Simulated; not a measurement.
# NaB+ (doublet): trial inputs and their diagnosis

2 inputs are run for NaB+ (doublet) as typed; the log has to tell whether the result can be used and what must change.

The runs use an electronic-structure code, Gaussian basis; the settings change from run to run.

11 further runs of the same task are left out: 2 for a known fault of the program, 6 that didn't finish, 3 set aside as unsound or not needed.

### Step 1. The geometry

The geometry is a PBE0/def2-TZVP stationary point (not a proven minimum).

2 atoms, charge 1, spin multiplicity 2.

Atoms are counted from 1 here; the program's logs count them from 0.

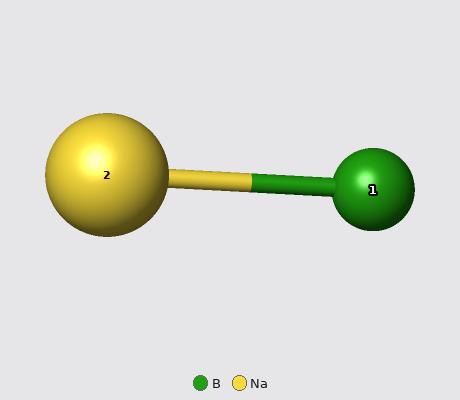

The structure; boron green, sodium yellow; atoms are numbered from 1 in the order of the file.

As a file:

```xyz
2
charge 1, multiplicity 2
B     0.00000    0.00000    0.00000
Na    0.00000    0.00000    2.86040
```

### Step 2. Try 1

File in.yaml:

```yaml
crystal:
  periodic: [false, false, false]
  atoms:
    - {symbol: B, position_ang: [0.000000, 0.000000, 0.000000]}
    - {symbol: Na, position_ang: [0.000000, 0.000000, 2.860400]}
basis:
  gaussian: {orbitals: def2-SVPD}
total_charge: 1
magnetization: {spin_polarized: false, initial_magnetization: 1}
correlation: {method: fic_mrcisd_q, electrons: outside_noble_gas, active_space: {window: {electrons: 1, orbitals: 2}, states: [{multiplicity: 2, weights: [0.5, 0.5, 1, 1]}], root: 0}}
```

Launch:

```sh
$ dft run in.yaml --threads 1 --pin off --events-out ev --progress --plain --max-ram 2393MiB
```

The log of the run:

```text
Functional definition: HF
  name "HF"
  cite "Fock, Z. Phys. 61, 126 (1930) doi:10.1007/BF01340294"
  parent pbe
  exchange = exact_x
  correlation = 0
604 factors; integrals over basis functions are off by at most 2.0e-7 eV
mean field evaluation 1: about -5064.6526 eV, gradient 4.3e0 eV
mean field evaluation 2: about -5064.6569 eV, gradient 4.3e0 eV
mean field evaluation 4: about -5064.8629 eV, gradient 6.7e-1 eV
mean field evaluation 8: about -5064.8794 eV, gradient 1.8e-3 eV
mean field evaluation 16: about -5064.3755 eV, gradient 6.1e-2 eV
mean field evaluation 32: about -5064.6193 eV, gradient 1.3e0 eV
mean field -5064.87938748 eV, -186.1308843913 hartree, gradient 1.9e-6 eV, S^2 0.750000; 7 other end points of the search recorded, 0 dependent functions left out
reference -5064.87938748 eV, -186.1308843913 hartree; 8, 7 occupied and 30, 31 virtual orbitals, 604 factors
Error: 4 states are sought, and the space of determinants holds 2 states of this symmetry and spin
```

Run time: 0.27 s. Hardware: 1 thread of Intel Xeon 6975P-C, shared host.

**Diagnosis.** The run stopped with an error. It says: «4 states are sought, and the space of determinants holds 2 states of this symmetry and spin». Cure: ask for fewer states or enlarge the space.

### Step 3. Try 2

File in.yaml:

```yaml
crystal:
  periodic: [false, false, false]
  atoms:
    - {symbol: B, position_ang: [0.000000, 0.000000, 0.000000]}
    - {symbol: Na, position_ang: [0.000000, 0.000000, 2.860400]}
basis:
  gaussian: {orbitals: def2-TZVP}
total_charge: 1
magnetization: {spin_polarized: false, initial_magnetization: 1}
correlation: {method: fic_mrcisd_q, electrons: outside_noble_gas, active_space: {window: {electrons: 3, orbitals: 3}, places: [1, 2]}}
```

The command is unchanged.

The log of the run:

```text
Error: invalid value for `correlation.active_space`: name one of window, places and ras
```

Wall time 0.03 s (1 thread of Intel Xeon 6975P-C, shared host).

What is wrong: The run was refused. The active space is defined twice. Fix: keep one definition.

### Step 4. How the runs ended

| try | level | ended | cause | time |
| --- | --- | --- | --- | --- |
| 1 | MRCISD+Q(1,2)/def2-SVPD | stopped by an error | 4 states are sought, and the space of determinants holds 2 states of this symmetry and spin | 0.27 s |
| 2 | MRCISD+Q(3,3)/def2-TZVP | refused | the active space is defined twice | 0.03 s |

1 stopped by an error, 1 refused.
